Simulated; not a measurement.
## Run report: LuAlCo, molecular dynamics (part 1 of 6)

The run: molecular dynamics of LuAlCo (disordered cell, 18 atoms in the cell). Method and program: DFT PBEsol, scalar-relativistic, plane waves, PAW, no spin polarisation.

The structure derives from a Materials Project entry. It belongs to a series of runs on one base structure; here: melt, thermostat set to 2400 K. Figures and captions count atoms from 1; the log counts them from 0 in places.

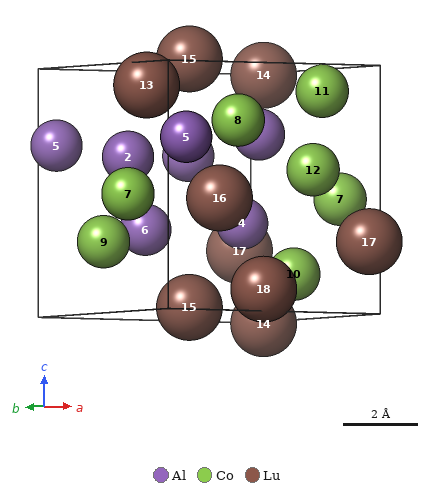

The starting structure (spheres-only view of the cell of the calculation, seen at an oblique angle; atoms are numbered from 1 in the order of the input). An atom can appear more than once, as a periodic image.

Key numbers:

```tsv
quantity	value
outcome	finished
mean temperature over the second half	2489 K
trajectory	240 steps, 720 fs
ensemble	nvt_langevin
temperature in the input	2400 K
time step	3.0 fs
electrons treated	270
potential energy (free energy of the electrons) (last step)	−121372.8886 eV
Fermi energy (last step)	13.531 eV
gap on the k-point mesh (last step)	0.08 eV
pressure (without the kinetic term) (last step)	6.90 GPa
largest force (length of the vector) (last step)	4.379 eV/Å
hardware	8 threads of Arm Neoverse V1, 24 GiB of memory available, shared host
wall time	5.6 min (CPU time 33 min)
peak memory	0.55 GiB
```

The k-point mesh is coarse (a preliminary or cheap run), so energies and forces are approximate. Warnings of the run: the SCF threshold is loose for the printed forces; the SCF threshold is looser than advised for the printed stress. So coarse a mesh can miss the band edges, so the true gap of this method can be much smaller, or zero. The run has no spin polarisation, so a magnetic state may lie lower.

Input file:
```yaml
crystal:
  lattice:
    - [6.7778444801, 0.0, 0.0]
    - [0.0, 6.7778444801, 0.0]
    - [0.0, 0.0, 6.7778444801]
  atoms:
    - { symbol: Al, position: [0.706061199, 0.4544027248, 0.7321728928] }
    - { symbol: Al, position: [0.1948320006, 0.627590086, 0.6372592367] }
    - { symbol: Al, position: [0.6273684816, 0.8707046934, 0.6593199376] }
    - { symbol: Al, position: [0.7217890606, 0.6095361161, 0.3798611797] }
    - { symbol: Al, position: [1.0755857591, 0.9844110498, 0.6923097769] }
    - { symbol: Al, position: [0.3834896194, 0.8028797379, 0.3541003349] }
    - { symbol: Co, position: [0.0321814702, 0.3623901385, 0.475268208] }
    - { symbol: Co, position: [0.3968777991, 0.1087745525, 0.7708908069] }
    - { symbol: Co, position: [0.0873338127, 0.6411606246, 0.2935788813] }
    - { symbol: Co, position: [0.8147885388, 0.3640028931, 0.1691413846] }
    - { symbol: Co, position: [0.7868504531, 0.0991807944, 0.8950555029] }
    - { symbol: Co, position: [0.7913293106, 0.1767458671, 0.5820230918] }
    - { symbol: Lu, position: [0.0915450335, 0.3157372534, 0.912649297] }
    - { symbol: Lu, position: [0.8919539269, 0.7225155452, 0.9841836914] }
    - { symbol: Lu, position: [0.4370882231, 0.5509393157, 0.0336475705] }
    - { symbol: Lu, position: [0.4082283104, 0.271645507, 0.463504291] }
    - { symbol: Lu, position: [0.9611809505, 0.0217129503, 0.2908520557] }
    - { symbol: Lu, position: [0.498025148, 0.0778033491, 0.0913933629] }
basis:
  ecutwfc: 420
kpoints:
  mp_grid: { grid: [1, 1, 1] }
hamiltonian:
  xc: pbesol
scf:
  occupations: { method: gaussian, width: 0.1 }
  convergence: { dr2_threshold: 1.0e-06 }
output:
  forces: true
  stress: true
  eigenvalues: true
md:
  timestep: 3.0
  n_steps: 240
  ensemble: nvt_langevin
  friction: 0.04
  temperature: 2400
  initial_velocities: maxwell_boltzmann
  seed: 177039
```

Launched with:
```bash
dft run input.yaml --threads 8 --pin off --max-ram 14336MiB --backend cpu --events-out ev --progress --plain --runs-dir out
```

What the program printed:
```
Warning: md: disabling space-group detection — thermal motion breaks the input geometry's symmetry, so no spatial operation reduces the k-mesh or symmetrises the density; time reversal is kept, so that k and −k are solved as one point where they differ and the mesh holds both, and exact exchange and, on two spinor components, a DFT+U term hold to it where the run has them: on two components no moment then forms, and a state that bears one, which a typed moment (crystal.atoms[].spin; refused beside efield: under a hybrid functional) reaches, can lie lower, under hf by electronvolts; crystal.symmetry.detect: false (a key that needs symmetry detection or time reversal refuses this as the deck is read) with time_reversal: false beside it drops time reversal too
Warning: scf.convergence.dr2_threshold = 1e-6 eV is looser than this run's default, which is 1e-7 eV or tighter. The error in the forces grows as the threshold's square root, so leave the key out unless less accurate forces are enough
Warning: output.stress: scf.convergence.dr2_threshold = 1e-6 eV is looser than the 1.8e-9 eV advised for a printed stress (1e-10 eV for each atom of the cell: 18). What an SCF threshold leaves in a stress goes as its square root, and in the free energy as the threshold itself, and one threshold admits the most on a small cell: of the crystals measured, under no hybrid functional and no lock of the moments, on runs that ended without the residual-converged pass, on stresses that held no estimate of that error, the worst erred by over 100 MPa in a component at 1e-7 eV an atom and by under 5 at 1e-10. Set scf.convergence.dr2_threshold to 1.8e-9 eV or tighter. The threshold is an SCF's pass mark: one that does not reach it within its budget of iterations ends unconverged, or closes short of it on a stop that the run arms, and scf.convergence.dr2_threshold's page says what that costs each kind of run
Engine: dft, aarch64-unknown-linux-gnu
Pseudopotentials: kind: paw
Pseudopotential: Al, paw, valence charge 3, recommended cutoff 420 eV (normal), Al.paw
Pseudopotential: Co, paw, valence charge 17, recommended cutoff 420 eV (normal), Co.paw
Pseudopotential: Lu, paw, valence charge 25, recommended cutoff 420 eV (normal), Lu.paw
Functional definition: PBEsol
  exchange = pbesol_x
  correlation = pbesol_c
Crystal: 18 atoms, lattice volume = 311.369 Å³
Basis set: ecut = 420 eV, 6043 PW (Γ), exchange–correlation on 96×96×96 points (8 copies of the dense FFT grid, shifted against one another)
Bands: 162, of which v1, the nominal top of the filled ones, is band 135 counted from 1 (134 counted from 0)
Symmetry: 1 space group operations
k-points: 1
Non-local potential: Al, projectors of the file, l = 0: 2, l = 1: 2, l = 2: 1
Non-local potential: Co, projectors of the file, l = 0: 3, l = 1: 2, l = 2: 3, l = 3: 1
Non-local potential: Lu, projectors of the file, l = 0: 3, l = 1: 2, l = 2: 2, l = 3: 3
PAW form: soft (Blöchl's): semilocal exchange-correlation on the pseudo side does not see the compensation charge
PAW frozen core: Al, regenerated for the run's functional, and the local potential with it (the file was generated under x = pbe(κ = 0.804, μ = 0.2195149727645171), c = pbe(β = 0.06672455060314922))
PAW frozen core: Co, regenerated for the run's functional, and the local potential with it (the file was generated under x = pbe(κ = 0.804, μ = 0.2195149727645171), c = pbe(β = 0.06672455060314922))
PAW frozen core: Lu, regenerated for the run's functional, and the local potential with it (the file was generated under x = pbe(κ = 0.804, μ = 0.2195149727645171), c = pbe(β = 0.06672455060314922))
PAW one-centre angular grid: Al, 110 points (default); XC on 64 Gauss nodes
PAW one-centre angular grid: Co, 590 points (default); XC on 64 Gauss nodes
PAW one-centre angular grid: Lu, 590 points (default); XC on 64 Gauss nodes
Initial density: superposition of atomic densities (neutral atoms: chi_scale 0, normalization atom), corrected by the library's trained network
Initial wavefunctions: pseudopotential atomic-orbital guess
Functional: x = pbesol(κ = 0.804, μ = 0.12345679012345678), c = pbesol(β = 0.046)
SCF iter   1: F=—  HF=-121374.435424 eV  |F-HF|=—  |Δ(HF+E_count)|=         —  Δρ=3.79e-2  dr2=3.10e0  ethr=1.77e-3  ⟨swp⟩=7.0  Hψ=779  notcnv=0  defer=1
preconditioner: auto → Resta (q_TF=auto, 2.664 Å⁻¹)  ε∞=11.0  [insulator: Δε(μ)=0.201 eV  Ē_g=9.637 eV  σ=0.100 eV  W_gap=0.84  n_scr=92 (ndim 8)  ℏωp=30.5 eV  f_vac=0.000  D(μ)=9.05/eV (n_scr^D=80)  ε∞_Penn≈11.0]
SCF iter   2: F=—  HF=-121374.142843 eV  |F-HF|=—  |Δ(HF+E_count)|=   2.93e-1  Δρ=1.31e-2  dr2=4.67e-1  ethr=1.15e-3  ⟨swp⟩=2.0  Hψ=224  notcnv=0  defer=17
SCF iter   3: F=—  HF=-121374.083190 eV  |F-HF|=—  |Δ(HF+E_count)|=   5.97e-2  Δρ=4.54e-3  dr2=6.58e-2  ethr=1.73e-4  ⟨swp⟩=3.0  Hψ=298  notcnv=0  defer=17
SCF iter   4: F=—  HF=-121374.061153 eV  |F-HF|=—  |Δ(HF+E_count)|=   2.20e-2  Δρ=2.15e-3  dr2=1.67e-2  ethr=2.44e-5  ⟨swp⟩=4.0  Hψ=416  notcnv=0  defer=17
SCF iter   5: F=—  HF=-121374.056884 eV  |F-HF|=—  |Δ(HF+E_count)|=   4.27e-3  Δρ=8.46e-4  dr2=2.02e-3  ethr=6.18e-6  ⟨swp⟩=2.0  Hψ=241  notcnv=0  defer=17
SCF iter   6: F=—  HF=-121374.056557 eV  |F-HF|=—  |Δ(HF+E_count)|=   3.27e-4  Δρ=3.82e-4  dr2=3.96e-4  ethr=7.47e-7  ⟨swp⟩=2.0  Hψ=281  notcnv=0  defer=17
SCF iter   7: F=—  HF=-121374.056466 eV  |F-HF|=—  |Δ(HF+E_count)|=   9.02e-5  Δρ=1.61e-4  dr2=6.53e-5  ethr=1.47e-7  ⟨swp⟩=3.0  Hψ=318  notcnv=0  defer=17
SCF iter   8: F=—  HF=-121374.056429 eV  |F-HF|=—  |Δ(HF+E_count)|=   3.70e-5  Δρ=8.38e-5  dr2=1.60e-5  ethr=2.42e-8  ⟨swp⟩=3.0  Hψ=353  notcnv=0  defer=17
SCF iter   9: F=—  HF=-121374.056425 eV  |F-HF|=—  |Δ(HF+E_count)|=   4.32e-6  Δρ=3.59e-5  dr2=3.22e-6  ethr=5.91e-9  ⟨swp⟩=3.0  Hψ=264  notcnv=0  defer=17
SCF iter  10: F=-121374.056424 eV  HF=-121374.056425 eV  |F-HF|=6.42e-7  |Δ(HF+E_count)|=   1.82e-7  Δρ=1.82e-5  dr2=8.27e-7  ethr=3.70e-10  ⟨swp⟩=15.0  Hψ=1189  notcnv=0
SCF 1 converged in 10 iterations: F = -121374.056424 eV  dr2 = 8.27e-7
  greatest PAW one-centre occupation: 1.001 electrons in one spin orbital (limit 2), on the Co atom at site 7 (counted from 0), in its partial waves of l = 1
md step     0: t =     0.00 fs  T =  2266.7 K  F+E_penalty+E_count = -121374.05642424 eV  E_kin = 5.273808 eV  P_inst = 7.5098 GPa  (10 SCF iters)
Initial density: handed on by an earlier stage of this run
Initial wavefunctions: those handed on with the density
iter 1 solved again at ethr=7.33e-5 eV; its pass at ethr=3.10e-3 eV (dr2=1.98e-1 eV) is discarded
SCF iter   1: F=—  HF=-121374.000409 eV  |F-HF|=—  |Δ(HF+E_count)|=         —  Δρ=7.40e-3  dr2=1.97e-1  ethr=7.33e-5  ⟨swp⟩=3.0  Hψ=992  notcnv=0
preconditioner: auto → Resta (q_TF=auto, 2.664 Å⁻¹)  ε∞=11.0  [insulator: Δε(μ)=0.143 eV  Ē_g=9.623 eV  σ=0.100 eV  W_gap=0.69  n_scr=92 (ndim 8)  ℏωp=30.5 eV  f_vac=0.000  D(μ)=16.77/eV (n_scr^D=170)  ε∞_Penn≈11.0]
SCF iter   2: F=—  HF=-121373.983112 eV  |F-HF|=—  |Δ(HF+E_count)|=   1.73e-2  Δρ=3.41e-3  dr2=5.04e-2  ethr=7.29e-5  ⟨swp⟩=1.0  Hψ=162  notcnv=0
SCF iter   3: F=—  HF=-121373.979211 eV  |F-HF|=—  |Δ(HF+E_count)|=   3.90e-3  Δρ=1.58e-3  dr2=5.59e-3  ethr=1.87e-5  ⟨swp⟩=2.0  Hψ=297  notcnv=0
SCF iter   4: F=—  HF=-121373.978700 eV  |F-HF|=—  |Δ(HF+E_count)|=   5.11e-4  Δρ=4.65e-4  dr2=5.40e-4  ethr=2.07e-6  ⟨swp⟩=2.0  Hψ=166  notcnv=0
SCF iter   5: F=—  HF=-121373.978549 eV  |F-HF|=—  |Δ(HF+E_count)|=   1.51e-4  Δρ=2.69e-4  dr2=1.73e-4  ethr=2.00e-7  ⟨swp⟩=3.0  Hψ=432  notcnv=0
SCF iter   6: F=—  HF=-121373.978501 eV  |F-HF|=—  |Δ(HF+E_count)|=   4.89e-5  Δρ=1.10e-4  dr2=3.40e-5  ethr=6.42e-8  ⟨swp⟩=4.0  Hψ=401  notcnv=0
SCF iter   7: F=—  HF=-121373.978489 eV  |F-HF|=—  |Δ(HF+E_count)|=   1.18e-5  Δρ=5.26e-5  dr2=5.41e-6  ethr=1.26e-8  ⟨swp⟩=3.0  Hψ=292  notcnv=0
SCF iter   8: F=—  HF=-121373.978488 eV  |F-HF|=—  |Δ(HF+E_count)|=   8.05e-7  Δρ=2.58e-5  dr2=1.60e-6  ethr=3.70e-10  ⟨swp⟩=13.0  Hψ=1159  notcnv=0
SCF iter   9: F=-121373.978488 eV  HF=-121373.978488 eV  |F-HF|=1.56e-7  |Δ(HF+E_count)|=   1.71e-7  Δρ=7.23e-6  dr2=1.34e-7  ethr=3.70e-10  ⟨swp⟩=6.0  Hψ=777  notcnv=0
SCF 2 converged in 9 iterations: F = -121373.978488 eV  dr2 = 1.34e-7
[... from here on the iterations of each SCF are left out, up to the last one ...]
md step     1: t =     3.00 fs  T =  1748.8 K  F+E_penalty+E_count = -121373.97848757 eV  E_kin = 4.068883 eV  P_inst = 7.3222 GPa  (9 SCF iters)
[... from here on the SCF iterations and repeated set-up lines of each step are left out, up to the last step ...]
SCF 3 converged in 8 iterations: F = -121373.809055 eV  dr2 = 7.82e-7
md step     2: t =     6.00 fs  T =  1535.9 K  F+E_penalty+E_count = -121373.80905465 eV  E_kin = 3.573443 eV  P_inst = 7.5834 GPa  (8 SCF iters)
SCF 4 converged in 8 iterations: F = -121373.597131 eV  dr2 = 2.64e-7
md step     3: t =     9.00 fs  T =  1324.7 K  F+E_penalty+E_count = -121373.59713147 eV  E_kin = 3.082156 eV  P_inst = 7.8358 GPa  (8 SCF iters)
SCF 5 converged in 9 iterations: F = -121373.389476 eV  dr2 = 1.95e-7
md step     4: t =    12.00 fs  T =  1487.3 K  F+E_penalty+E_count = -121373.38947584 eV  E_kin = 3.460432 eV  P_inst = 8.2114 GPa  (9 SCF iters)
SCF 6 converged in 7 iterations: F = -121373.249495 eV  dr2 = 2.46e-7
md step     5: t =    15.00 fs  T =  1215.9 K  F+E_penalty+E_count = -121373.24949513 eV  E_kin = 2.829010 eV  P_inst = 8.0934 GPa  (7 SCF iters)
SCF 7 converged in 7 iterations: F = -121373.145518 eV  dr2 = 8.80e-7
md step     6: t =    18.00 fs  T =  1548.6 K  F+E_penalty+E_count = -121373.14551789 eV  E_kin = 3.603136 eV  P_inst = 8.3750 GPa  (7 SCF iters)
SCF 8 converged in 8 iterations: F = -121372.995807 eV  dr2 = 5.79e-7
md step     7: t =    21.00 fs  T =  1856.0 K  F+E_penalty+E_count = -121372.99580731 eV  E_kin = 4.318419 eV  P_inst = 8.6400 GPa  (8 SCF iters)
SCF 9 converged in 8 iterations: F = -121372.842294 eV  dr2 = 4.22e-7
md step     8: t =    24.00 fs  T =  1919.7 K  F+E_penalty+E_count = -121372.84229355 eV  E_kin = 4.466543 eV  P_inst = 8.6205 GPa  (8 SCF iters)
SCF 10 converged in 8 iterations: F = -121372.674643 eV  dr2 = 1.70e-7
md step     9: t =    27.00 fs  T =  1622.7 K  F+E_penalty+E_count = -121372.67464326 eV  E_kin = 3.775417 eV  P_inst = 8.2725 GPa  (8 SCF iters)
SCF 11 converged in 9 iterations: F = -121372.504045 eV  dr2 = 7.01e-7
md step    10: t =    30.00 fs  T =  1405.4 K  F+E_penalty+E_count = -121372.50404535 eV  E_kin = 3.269873 eV  P_inst = 8.0869 GPa  (9 SCF iters)
SCF 12 converged in 8 iterations: F = -121372.353169 eV  dr2 = 5.42e-7
md step    11: t =    33.00 fs  T =  2023.1 K  F+E_penalty+E_count = -121372.35316864 eV  E_kin = 4.707172 eV  P_inst = 8.6840 GPa  (8 SCF iters)
SCF 13 converged in 8 iterations: F = -121372.183381 eV  dr2 = 3.10e-7
md step    12: t =    36.00 fs  T =  2208.4 K  F+E_penalty+E_count = -121372.18338076 eV  E_kin = 5.138202 eV  P_inst = 8.9859 GPa  (8 SCF iters)
SCF 14 converged in 8 iterations: F = -121372.005386 eV  dr2 = 7.96e-7
md step    13: t =    39.00 fs  T =  2549.8 K  F+E_penalty+E_count = -121372.00538627 eV  E_kin = 5.932460 eV  P_inst = 9.3413 GPa  (8 SCF iters)
SCF 15 converged in 8 iterations: F = -121371.796980 eV  dr2 = 8.76e-7
md step    14: t =    42.00 fs  T =  2848.5 K  F+E_penalty+E_count = -121371.79698008 eV  E_kin = 6.627563 eV  P_inst = 9.6541 GPa  (8 SCF iters)
SCF 16 converged in 9 iterations: F = -121371.586931 eV  dr2 = 3.74e-7
md step    15: t =    45.00 fs  T =  2647.0 K  F+E_penalty+E_count = -121371.58693069 eV  E_kin = 6.158742 eV  P_inst = 9.5715 GPa  (9 SCF iters)
SCF 17 converged in 9 iterations: F = -121371.417342 eV  dr2 = 1.30e-7
md step    16: t =    48.00 fs  T =  2500.5 K  F+E_penalty+E_count = -121371.41734228 eV  E_kin = 5.817931 eV  P_inst = 9.4983 GPa  (9 SCF iters)
SCF 18 converged in 9 iterations: F = -121371.280879 eV  dr2 = 2.21e-7
md step    17: t =    51.00 fs  T =  2821.1 K  F+E_penalty+E_count = -121371.28087858 eV  E_kin = 6.563731 eV  P_inst = 9.8843 GPa  (9 SCF iters)
SCF 19 converged in 8 iterations: F = -121371.127558 eV  dr2 = 7.09e-7
md step    18: t =    54.00 fs  T =  2711.9 K  F+E_penalty+E_count = -121371.12755816 eV  E_kin = 6.309789 eV  P_inst = 10.1390 GPa  (8 SCF iters)
SCF 20 converged in 9 iterations: F = -121370.977209 eV  dr2 = 1.05e-7
md step    19: t =    57.00 fs  T =  2422.9 K  F+E_penalty+E_count = -121370.97720886 eV  E_kin = 5.637282 eV  P_inst = 10.3936 GPa  (9 SCF iters)
SCF 21 converged in 10 iterations: F = -121370.819511 eV  dr2 = 3.78e-7
md step    20: t =    60.00 fs  T =  2439.2 K  F+E_penalty+E_count = -121370.81951101 eV  E_kin = 5.675352 eV  P_inst = 10.8797 GPa  (10 SCF iters)
SCF 22 converged in 7 iterations: F = -121370.703890 eV  dr2 = 9.39e-7
md step    21: t =    63.00 fs  T =  2058.4 K  F+E_penalty+E_count = -121370.70389011 eV  E_kin = 4.789125 eV  P_inst = 10.9192 GPa  (7 SCF iters)
SCF 23 converged in 8 iterations: F = -121370.667269 eV  dr2 = 5.17e-7
md step    22: t =    66.00 fs  T =  2178.8 K  F+E_penalty+E_count = -121370.66726877 eV  E_kin = 5.069472 eV  P_inst = 11.2544 GPa  (8 SCF iters)
SCF 24 converged in 8 iterations: F = -121370.688561 eV  dr2 = 4.40e-7
md step    23: t =    69.00 fs  T =  2040.6 K  F+E_penalty+E_count = -121370.68856051 eV  E_kin = 4.747922 eV  P_inst = 11.2738 GPa  (8 SCF iters)
SCF 25 converged in 9 iterations: F = -121370.860238 eV  dr2 = 3.09e-7
md step    24: t =    72.00 fs  T =  2575.2 K  F+E_penalty+E_count = -121370.86023830 eV  E_kin = 5.991597 eV  P_inst = 11.5504 GPa  (9 SCF iters)
SCF 26 converged in 8 iterations: F = -121371.124969 eV  dr2 = 6.24e-7
md step    25: t =    75.00 fs  T =  2671.0 K  F+E_penalty+E_count = -121371.12496854 eV  E_kin = 6.214607 eV  P_inst = 11.2778 GPa  (8 SCF iters)
SCF 27 converged in 9 iterations: F = -121371.346259 eV  dr2 = 2.01e-7
md step    26: t =    78.00 fs  T =  2640.8 K  F+E_penalty+E_count = -121371.34625917 eV  E_kin = 6.144326 eV  P_inst = 10.9050 GPa  (9 SCF iters)
SCF 28 converged in 9 iterations: F = -121371.446798 eV  dr2 = 9.33e-8
md step    27: t =    81.00 fs  T =  2861.5 K  F+E_penalty+E_count = -121371.44679833 eV  E_kin = 6.657755 eV  P_inst = 10.8801 GPa  (9 SCF iters)
SCF 29 converged in 8 iterations: F = -121371.363397 eV  dr2 = 4.99e-7
md step    28: t =    84.00 fs  T =  2693.8 K  F+E_penalty+E_count = -121371.36339656 eV  E_kin = 6.267586 eV  P_inst = 10.8903 GPa  (8 SCF iters)
SCF 30 converged in 8 iterations: F = -121371.161392 eV  dr2 = 5.56e-7
md step    29: t =    87.00 fs  T =  2651.6 K  F+E_penalty+E_count = -121371.16139170 eV  E_kin = 6.169344 eV  P_inst = 11.3045 GPa  (8 SCF iters)
SCF 31 converged in 10 iterations: F = -121371.004630 eV  dr2 = 3.83e-7
```
